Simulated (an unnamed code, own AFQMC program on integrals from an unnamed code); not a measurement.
# H2O2 (singlet): quantum Monte Carlo beside coupled cluster at distance O1–O2 = 3.168 Å, cc-pVDZ

How near does AFQMC come to the top of the ladder for H2O2 (singlet)?

Program: unnamed code, Gaussian basis, and an in-house AFQMC program on its integrals; all values are calculated. Level of theory: cc-pVDZ, frozen cores. These are calculated values, not measurements.

To be run: PBE (unrestricted); r2SCAN (unrestricted); PBE0 (unrestricted); B3LYP (unrestricted); wB97M-V (unrestricted); B2PLYP (unrestricted); CCSD(T) on RHF; Phaseless AFQMC, CISD trial on RHF; Phaseless AFQMC, single-determinant trial on RHF; UHF; CCSD(T) on UHF; Phaseless AFQMC, CISD trial on UHF; Phaseless AFQMC, single-determinant trial on UHF.

4 further runs of the same task are left out: 4 that didn't finish.

## Step 1: The geometry

The geometry derives from a PBE0/def2-TZVP stationary point (not a proven minimum). One bond is set to the value named and the two fragments are kept rigid.

4 atoms, charge 0, spin multiplicity 1.

Atoms are counted from 1 here; the program's logs count them from 0.

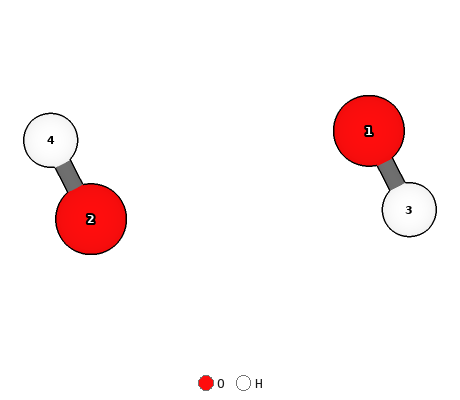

The structure; oxygen red, hydrogen white; atoms are numbered from 1 in the order of the file.

## Step 2: PBE (unrestricted)

in.yaml

```yaml
crystal:
  periodic: [false, false, false]
  atoms:
    - {symbol: O, position_ang: [0.000000, -0.310535, 1.553262]}
    - {symbol: O, position_ang: [0.000000, 0.310535, -1.553262]}
    - {symbol: H, position_ang: [0.000000, 0.591104, 1.892287]}
    - {symbol: H, position_ang: [0.000000, -0.591104, -1.892287]}
basis:
  gaussian: {orbitals: cc-pVDZ}
magnetization: {spin_polarized: true, initial_magnetization: 0}
hamiltonian: {xc: {name: PBE}}
output: {orbitals: {seedname: orbitals}}
```

The run is started by

```console
$ dft run in.yaml --threads 1 --pin off --events-out ev --progress --plain --max-ram 1382MiB
```

Output:

```text
Functional definition: PBE
  name "PBE"
  cite "Perdew, Burke & Ernzerhof, Phys. Rev. Lett. 77, 3865 (1996) doi:10.1103/PhysRevLett.77.3865"
  parent pbe
  parameter kappa = 0.804
  parameter beta = 0.06672455060314922
  exchange = pbe_x(kappa = kappa, mu = beta*pi^2/3)
  correlation = pbe_c(beta = beta)
386 factors; their error is unknown
mean field evaluation 1: about -4113.1051 eV, gradient 2.6e1 eV
mean field evaluation 2: about -4110.6916 eV, gradient 3.5e1 eV
mean field evaluation 4: about -4109.0526 eV, gradient 3.2e1 eV
mean field evaluation 8: about -4115.5621 eV, gradient 2.4e0 eV
mean field evaluation 16: about -4115.7179 eV, gradient 1.1e0 eV
mean field evaluation 32: about -4116.8831 eV, gradient 4.0e-2 eV
mean field evaluation 64: about -4116.2713 eV, gradient 1.1e0 eV
mean field evaluation 96: about -4116.8940 eV, gradient 8.2e-1 eV
mean field evaluation 128: about -4115.1384 eV, gradient 1.4e-5 eV
mean field evaluation 160: about -4115.8560 eV, gradient 1.2e-2 eV
mean field evaluation 192: about -4116.8824 eV, gradient 1.9e-1 eV
mean field evaluation 224: about -4116.8224 eV, gradient 2.6e0 eV
mean field evaluation 256: about -4115.3387 eV, gradient 1.3e0 eV
mean field evaluation 288: about -4116.4636 eV, gradient 2.1e0 eV
mean field evaluation 320: about -4116.8558 eV, gradient 2.7e0 eV
mean field evaluation 352: about -4116.8780 eV, gradient 6.1e-2 eV
mean field -4116.88441328 eV, -151.2927116637 hartree, gradient 4.2e-6 eV, S^2 0.995813; 29 other end points of the search recorded, 0 dependent functions left out
reference -4116.88443267 eV, -151.2927123763 hartree; 9, 9 occupied and 29, 29 virtual orbitals, 386 factors
Total energy: -4116.88443267 eV, -151.2927123763 hartree
```

It took 10 s on 1 thread of AMD EPYC 7R13 (Zen 3), shared host.

From the report: ⟨S²⟩ of the determinant 0.996 (pure singlet: 0.00). The determinant is far from a pure spin state, so its energy mixes those of several spin states (harmless only where they are near-degenerate, as at dissociation).

## Step 3: r2SCAN (unrestricted)

in.yaml, as its differences from that of step 2:

```diff
@@ -10,3 +10,2 @@
 magnetization: {spin_polarized: true, initial_magnetization: 0}
-hamiltonian: {xc: {name: PBE}}
-output: {orbitals: {seedname: orbitals}}
+hamiltonian: {xc: {name: r2SCAN}}
```

Same command.

Output (excerpt; [...] marks lines left out):

```text
Functional definition: r2SCAN
  name "r2SCAN"
  cite "Furness, Kaplan, Ning, Perdew & Sun, J. Phys. Chem. Lett. 11, 8208 (2020) doi:10.1021/acs.jpclett.0c02405"
  cite "Furness, Kaplan, Ning, Perdew & Sun, J. Phys. Chem. Lett. 11, 9248 (2020) doi:10.1021/acs.jpclett.0c03077"
  parent r2scan
[...]
386 factors; their error is unknown
[...]
mean field -4119.64184840 eV, -151.3940455350 hartree, gradient 5.5e-6 eV, S^2 1.000435; 24 other end points of the search recorded, 0 dependent functions left out
reference -4119.64185430 eV, -151.3940457519 hartree; 9, 9 occupied and 29, 29 virtual orbitals, 386 factors
Total energy: -4119.64185430 eV, -151.3940457519 hartree
```

Wall time 22 s (1 thread of AMD EPYC 7R13 (Zen 3), shared host).

From the report: ⟨S²⟩ of the determinant 1.000 (pure singlet: 0.00). The determinant is far from a pure spin state, so its energy mixes those of several spin states (harmless only where they are near-degenerate, as at dissociation).

## Step 4: PBE0 (unrestricted)

in.yaml, as its differences from that of step 3:

```diff
@@ -10,2 +10,3 @@
 magnetization: {spin_polarized: true, initial_magnetization: 0}
-hamiltonian: {xc: {name: r2SCAN}}
+hamiltonian: {xc: {name: PBE0}}
+output: {orbitals: {seedname: orbitals}}
```

Same command.

Output (excerpt; [...] marks lines left out):

```text
Functional definition: PBE0
  name "PBE0"
  cite "Adamo & Barone, J. Chem. Phys. 110, 6158 (1999) doi:10.1063/1.478522"
  cite "Perdew, Burke & Ernzerhof, Phys. Rev. Lett. 77, 3865 (1996) doi:10.1103/PhysRevLett.77.3865"
  parent pbe
[...]
353 factors; integrals over basis functions are off by at most 6.5e-4 eV
[...]
mean field -4117.29061717 eV, -151.3076393810 hartree, gradient 1.4e-6 eV, S^2 1.000677; 9 other end points of the search recorded, 0 dependent functions left out
reference -4117.29063212 eV, -151.3076399308 hartree; 9, 9 occupied and 29, 29 virtual orbitals, 353 factors
Total energy: -4117.29063212 eV, -151.3076399308 hartree
```

Wall time 3.3 s (1 thread of AMD EPYC 7R13 (Zen 3), shared host).

From the report: ⟨S²⟩ of the determinant 1.001 (pure singlet: 0.00). The determinant is far from a pure spin state, so its energy mixes those of several spin states (harmless only where they are near-degenerate, as at dissociation).

## Step 5: B3LYP (unrestricted)

in.yaml, as its differences from that of step 4:

```diff
@@ -10,3 +10,2 @@
 magnetization: {spin_polarized: true, initial_magnetization: 0}
-hamiltonian: {xc: {name: PBE0}}
-output: {orbitals: {seedname: orbitals}}
+hamiltonian: {xc: {name: B3LYP}}
```

Launched as before.

Output (excerpt; [...] marks lines left out):

```text
Functional definition: B3LYP
  name "B3LYP"
  cite "Stephens, Devlin, Chabalowski & Frisch, J. Phys. Chem. 98, 11623 (1994) doi:10.1021/j100096a001"
  cite "Becke, Phys. Rev. A 38, 3098 (1988) doi:10.1103/PhysRevA.38.3098"
  cite "Lee, Yang & Parr, Phys. Rev. B 37, 785 (1988) doi:10.1103/PhysRevB.37.785"
  cite "Vosko, Wilk & Nusair, Can. J. Phys. 58, 1200 (1980) doi:10.1139/p80-159"
[...]
353 factors; integrals over basis functions are off by at most 6.5e-4 eV
[...]
mean field -4121.60078785 eV, -151.4660352321 hartree, gradient 3.7e-6 eV, S^2 0.999137; 14 other end points of the search recorded, 0 dependent functions left out
reference -4121.60093368 eV, -151.4660405912 hartree; 9, 9 occupied and 29, 29 virtual orbitals, 353 factors
Total energy: -4121.60093368 eV, -151.4660405912 hartree
```

It took 6.5 s on 1 thread of AMD EPYC 7R13 (Zen 3), shared host.

From the report: ⟨S²⟩ of the determinant 0.999 (pure singlet: 0.00). The determinant is far from a pure spin state, so its energy mixes those of several spin states (harmless only where they are near-degenerate, as at dissociation).

## Step 6: wB97M-V (unrestricted)

in.yaml, as its differences from that of step 5:

```diff
@@ -10,2 +10,3 @@
 magnetization: {spin_polarized: true, initial_magnetization: 0}
-hamiltonian: {xc: {name: B3LYP}}
+hamiltonian: {xc: {name: wB97M-V}}
+output: {orbitals: {seedname: orbitals}}
```

The command is unchanged.

Output (excerpt; [...] marks lines left out):

```text
Functional definition: wB97M-V
  name "wB97M-V"
  cite "Mardirossian & Head-Gordon, J. Chem. Phys. 144, 214110 (2016) doi:10.1063/1.4952647"
  cite "Becke, J. Chem. Phys. 107, 8554 (1997) doi:10.1063/1.475007"
  cite "Vydrov & Van Voorhis, J. Chem. Phys. 133, 244103 (2010) doi:10.1063/1.3521275"
  # Of w^i u^j: cxij and so on, Table III.
[...]
  gx(w, u) = 1 - cx + cx01*u + cx10*w
  gss(w, u) = css00 + css04*u^4 + css10*w + css20*w^2 + css43*w^4*u^3
  gos(w, u) = cos00 + cos10*w + (cos20 + cos21*u)*w^2 + (cos60 + cos61*u)*w^6
[...]
      + integral(e_c_pw_mod_opposite_spin*gos(b97_w_opposite, b97_u_opposite)) + vv10(b, c)
353 factors; integrals over basis functions are off by at most 6.5e-4 eV
90 factors; integrals over basis functions are off by at most 4.7e-5 eV
[...]
mean field -4120.14279216 eV, -151.4124548787 hartree, gradient 5.9e-6 eV, S^2 1.000439; 12 other end points of the search recorded, 0 dependent functions left out
reference -4120.14281462 eV, -151.4124557042 hartree; 9, 9 occupied and 29, 29 virtual orbitals, 353 factors
Total energy: -4120.14281462 eV, -151.4124557042 hartree
```

Wall time 25 s (1 thread of AMD EPYC 7R13 (Zen 3), shared host).

From the report: ⟨S²⟩ of the determinant 1.000 (pure singlet: 0.00). The determinant is far from a pure spin state, so its energy mixes those of several spin states (harmless only where they are near-degenerate, as at dissociation).

## Step 7: B2PLYP (unrestricted)

in.yaml, as its differences from that of step 6:

```diff
@@ -10,3 +10,3 @@
 magnetization: {spin_polarized: true, initial_magnetization: 0}
-hamiltonian: {xc: {name: wB97M-V}}
-output: {orbitals: {seedname: orbitals}}
+hamiltonian: {xc: {name: B2PLYP}}
+correlation: {electrons: outside_noble_gas}
```

The command is unchanged.

Output (excerpt; [...] marks lines left out):

```text
Functional definition: B2PLYP
  name "B2PLYP"
  cite "Grimme, J. Chem. Phys. 124, 034108 (2006) doi:10.1063/1.2148954"
  cite "Becke, Phys. Rev. A 38, 3098 (1988) doi:10.1103/PhysRevA.38.3098"
  cite "Lee, Yang & Parr, Phys. Rev. B 37, 785 (1988) doi:10.1103/PhysRevB.37.785"
[...]
353 factors; integrals over basis functions are off by at most 6.5e-4 eV
[...]
mean field -4115.60013688 eV, -151.2455153764 hartree, gradient 5.8e-8 eV, S^2 1.003291; 11 other end points of the search recorded, 0 dependent functions left out
2 core orbitals not correlated: weight in the atoms' cores, before any rotation towards them, 1.000 or more for the frozen orbitals, at most 0.000 for the correlated occupied ones
reference -4115.60023089 eV, -151.2455188310 hartree; 7, 7 occupied and 29, 29 virtual orbitals, 353 factors
second order -9.58259405 eV of doubles, -0.00000000 eV of singles
Total energy: -4118.18753128 eV, -151.3406003667 hartree
```

Wall time 6 s (1 thread of AMD EPYC 7R13 (Zen 3), shared host).

From the report: ⟨S²⟩ of the determinant 1.003 (pure singlet: 0.00). The determinant is far from a pure spin state, so its energy mixes those of several spin states (harmless only where they are near-degenerate, as at dissociation).

## Step 8: CCSD(T) on RHF

in.yaml, as its differences from that of step 7:

```diff
@@ -9,4 +9,3 @@
   gaussian: {orbitals: cc-pVDZ}
-magnetization: {spin_polarized: true, initial_magnetization: 0}
-hamiltonian: {xc: {name: B2PLYP}}
-correlation: {electrons: outside_noble_gas}
+magnetization: {spin_polarized: false}
+correlation: {method: ccsd_t, electrons: outside_noble_gas, hamiltonian_folder: ham}
```

Same command.

Output (excerpt; [...] marks lines left out):

```text
Functional definition: HF
  name "HF"
  cite "Fock, Z. Phys. 61, 126 (1930) doi:10.1007/BF01340294"
  parent pbe
[...]
353 factors; integrals over basis functions are off by at most 6.5e-4 eV
[...]
mean field -4095.73257908 eV, -150.5153960940 hartree, gradient 1.4e-6 eV, S^2 0.000000; 12 other end points of the search recorded, 0 dependent functions left out; unrestricted orbitals would lower it
determinant -4095.73257908 eV, -150.5153960940 hartree, with singles and doubles -4109.83709831 eV, -151.0337276152 hartree
determinant -4094.86162250 eV, -150.4833890300 hartree, with singles and doubles -4109.45739254 eV, -151.0197736855 hartree
determinant -4094.65545695 eV, -150.4758125859 hartree, with singles and doubles -4109.35861243 eV, -151.0161435834 hartree
determinant -4094.26149802 eV, -150.4613348620 hartree, with singles and doubles -4109.14482648 eV, -151.0082870947 hartree
[...]
determinant -4094.86162250 eV, -150.4833890300 hartree, with singles and doubles -4110.79777830 eV, -151.0690319537 hartree
determinant -4094.65545695 eV, -150.4758125859 hartree, with singles and doubles -4110.77890615 eV, -151.0683384151 hartree
[...]
unrestricted determinant -4103.19958319 eV, -150.7898034336 hartree, S^2 1.0081
2 core orbitals not correlated: weight in the atoms' cores, before any rotation towards them, 1.000 or more for the frozen orbitals, at most 0.000 for the correlated occupied ones
reference -4095.73257908 eV, -150.5153960940 hartree; 7, 7 occupied and 29, 29 virtual orbitals, 353 factors
second order -15.79663169 eV of doubles, -0.00000000 eV of singles
cycle   1  -11.74847909 eV  change    -2.5e0 eV  update   1.4e-1
[...]
cycle  21  -15.18550757 eV  change    1.2e-6 eV  update   1.1e-6
perturbative correction -1.85131871 eV, -0.0680347079 hartree
WARN: the results are in doubt because among natural orbitals full CI differs from the method by +0.112 eV
Total energy: -4112.76940537 eV, -151.1414879121 hartree
In doubt: among natural orbitals full CI differs from the method by +0.112 eV
```

It took 2.4 s on 1 thread of AMD EPYC 7R13 (Zen 3), shared host.

From the report: correlation -17.0368 eV; T1 0.028; largest double amplitude 0.75. The program marks this result as in doubt; its last lines say why.

This run also writes the integrals to the folder ham.

## Step 9: Phaseless AFQMC, CISD trial on RHF

It reads the integrals that the CCSD(T) run on this determinant wrote.

The run is started by

```console
$ afqmc ham --method phaseless --trial cisd --walkers 60 --populations 1 --least-time 40 --time-step 0.005 --steps-per-block 50 --equilibration-blocks 40 --max-blocks 300 --target-error 0.0009 --factor-cut 1e-05 --seed 7873 --release-times 0.24,0.51,0.99,1.62,2.4 --release-step 0.03 --release-every 4 --taylor-order 6
```

Output:

```text
orbitals 36  electrons 7 7  factors 235 of 353
reference energy -150.51539609 Eh
CCSD correlation -0.55805672 Eh in 16 cycles, weight of the determinant in the CISD state 0.5929
energy of the start -151.073453 Eh
 block  time / (1/Eh)  mean weight  energy / Eh
     1     0.250  0.9973  -151.065827
     2     0.500  1.0002  -151.075276
     3     0.750  0.9982  -151.075339
     4     1.000  1.0021  -151.092918
     5     1.250  0.9997  -151.074420
     6     1.500  0.9993  -151.096003
     7     1.750  0.9977  -151.120144
     8     2.000  0.9976  -151.110507
     9     2.250  0.9996  -151.102674
    10     2.500  1.0007  -151.107683
    17     4.250  1.0004  -151.134493
    25     6.250  1.0016  -151.149598
    33     8.250  1.0011  -151.092086
    41    10.250  1.0020  -151.145911
    49    12.250  0.9990  -151.104443
    57    14.250  0.9995  -151.121456
    65    16.250  1.0014  -151.081845
    73    18.250  0.9990  -151.097559
    81    20.250  1.0025  -151.140145
    89    22.250  1.0099  -151.128372
    97    24.250  1.0046  -151.101817
   105    26.250  1.0040  -151.190364
   113    28.250  0.9969  -151.105161
   121    30.250  1.0003  -151.072312
   129    32.250  0.9984  -151.132754
   137    34.250  1.0066  -151.149161
   145    36.250  1.0036  -151.105861
   153    38.250  0.9969  -151.112473
   161    40.250  0.9955  -151.108030
   169    42.250  1.0004  -151.123658
   177    44.250  0.9994  -151.121713
   185    46.250  0.9988  -151.098279
   193    48.250  0.9994  -151.131177
   201    50.250  0.9975  -151.137845
   209    52.250  1.0003  -151.134893
   217    54.250  1.0002  -151.100703
   225    56.250  1.0031  -151.103883
   233    58.250  0.9975  -151.100152
   241    60.250  1.0008  -151.137235
   249    62.250  1.0043  -151.176925
   257    64.250  1.0027  -151.138774
   265    66.250  0.9973  -151.098206
   273    68.250  0.9995  -151.112586
   281    70.250  0.9993  -151.084110
   289    72.250  0.9970  -151.142897
   297    74.250  0.9984  -151.120171
   305    76.250  0.9977  -151.149662
   313    78.250  0.9981  -151.197749
   321    80.250  0.9973  -151.111612
   329    82.250  1.0020  -151.099788
   337    84.250  0.9962  -151.131323
blocks merged  error / Eh  count
     1  0.001504  300
     2  0.001830  150
     4  0.002211  75
     8  0.002526  37
    16  0.002608  18
    32  0.002562  9
released: time / (1/Eh)  energy / Eh  error  mean overlap
  0.24  -151.115401  0.003180  0.9963
  0.51  -151.114649  0.002749  0.9916
  0.99  -151.121095  0.003587  0.9940
  1.62  -151.122935  0.004916  0.9842
  2.40  -151.127092  0.007524  0.9783
energy -151.115166 +/- 0.002608 Eh
```

Energy -4112.0532 ± 0.0710 eV. Caveats: constraint bias not in the error; error above the target; large difference.

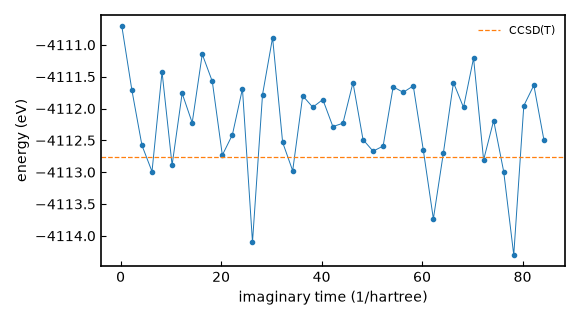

Block energies along the walk.

## Step 10: Phaseless AFQMC, single-determinant trial on RHF

It reads the integrals that the CCSD(T) run on this determinant wrote.

The run is started by

```console
$ afqmc ham --method phaseless --trial hf --walkers 120 --populations 1 --least-time 40 --time-step 0.005 --steps-per-block 20 --equilibration-blocks 160 --max-blocks 600 --target-error 0.0027 --factor-cut 1e-05 --seed 3912 --taylor-order 6
```

Output:

```text
orbitals 36  electrons 7 7  factors 235 of 353
reference energy -150.51539609 Eh
CCSD correlation -0.55805672 Eh in 16 cycles, weight of the determinant in the CISD state 0.5929
energy of the start -150.515396 Eh
 block  time / (1/Eh)  mean weight  energy / Eh
     1     0.100  1.0030  -150.653095
     2     0.200  1.0049  -150.736735
     3     0.300  1.0032  -150.810066
     4     0.400  1.0042  -150.840763
     5     0.500  1.0064  -150.895524
     6     0.600  1.0014  -150.930477
     7     0.700  1.0002  -150.945608
     8     0.800  1.0008  -150.939556
     9     0.900  1.0034  -150.985783
    10     1.000  1.0000  -150.969457
    20     2.000  1.0009  -151.046999
    39     3.900  0.9962  -151.017334
    58     5.800  1.0018  -151.031079
    77     7.700  1.0005  -150.952465
    96     9.600  0.9994  -151.124088
   115    11.500  0.9959  -150.991697
   134    13.400  0.9986  -151.004017
   153    15.300  0.9984  -150.915004
   172    17.200  1.0007  -150.998299
   191    19.100  1.0008  -151.013624
   210    21.000  1.0008  -150.987799
   229    22.900  1.0022  -150.962267
   248    24.800  1.0044  -151.066830
   267    26.700  0.9963  -151.060657
   286    28.600  0.9993  -151.057147
   305    30.500  0.9958  -150.946116
   324    32.400  1.0021  -151.026220
   343    34.300  1.0014  -151.063576
   362    36.200  0.9975  -150.989419
   381    38.100  0.9930  -151.223974
   400    40.000  0.9980  -150.950062
   419    41.900  1.0031  -151.030831
   438    43.800  1.0026  -151.025721
   457    45.700  1.0009  -151.001023
   476    47.600  1.0009  -150.976182
   495    49.500  1.0028  -150.999056
   514    51.400  0.9981  -150.977085
   533    53.300  1.0051  -151.086296
   552    55.200  0.9960  -150.924237
   571    57.100  1.0018  -150.967286
   590    59.000  1.0029  -150.952605
   609    60.900  1.0033  -150.983674
   628    62.800  0.9984  -150.969789
   647    64.700  0.9984  -151.001223
   666    66.600  0.9991  -150.978466
   685    68.500  0.9987  -151.013411
   704    70.400  1.0033  -151.070809
   723    72.300  0.9983  -151.080484
   742    74.200  1.0017  -151.044889
blocks merged  error / Eh  count
     1  0.002625  600
     2  0.003404  300
     4  0.004210  150
     8  0.005193  75
    16  0.005955  37
    32  0.005222  18
    64  0.006369  9
energy -151.008236 +/- 0.005955 Eh
```

Energy -4109.1434 ± 0.1620 eV. Caveats: constraint bias not in the error; error above the target; large difference.

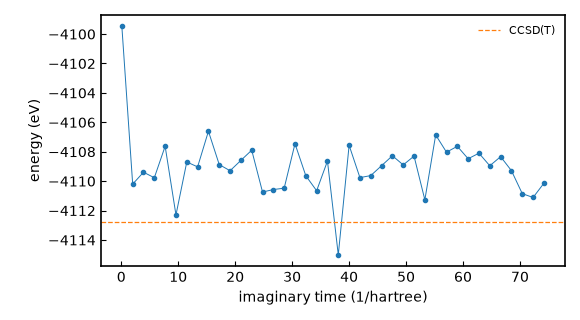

Block energies along the walk.

## Step 11: UHF

in.yaml, as its differences from that of step 8:

```diff
@@ -9,3 +9,4 @@
   gaussian: {orbitals: cc-pVDZ}
-magnetization: {spin_polarized: false}
-correlation: {method: ccsd_t, electrons: outside_noble_gas, hamiltonian_folder: ham}
+magnetization: {spin_polarized: true, initial_magnetization: 0}
+hamiltonian: {xc: hf}
+output: {orbitals: {seedname: orbitals}}
```

The run is started by

```console
$ dft run in.yaml --threads 1 --pin off --events-out ev --progress --plain --max-ram 1382MiB
```

Output (excerpt; [...] marks lines left out):

```text
Functional definition: HF
  name "HF"
  cite "Fock, Z. Phys. 61, 126 (1930) doi:10.1007/BF01340294"
  parent pbe
[...]
353 factors; integrals over basis functions are off by at most 6.5e-4 eV
[...]
mean field -4103.19958319 eV, -150.7898034336 hartree, gradient 3.1e-6 eV, S^2 1.008108; 10 other end points of the search recorded, 0 dependent functions left out
reference -4103.19958319 eV, -150.7898034336 hartree; 9, 9 occupied and 29, 29 virtual orbitals, 353 factors
Total energy: -4103.19958319 eV, -150.7898034336 hartree
```

Run time: 1.2 s. Hardware: 1 thread of AMD EPYC 7R13 (Zen 3), shared host.

From the report: ⟨S²⟩ of the determinant 1.008 (pure singlet: 0.00). The determinant is far from a pure spin state, so its energy mixes those of several spin states (harmless only where they are near-degenerate, as at dissociation).

[end of part 1 of 2]
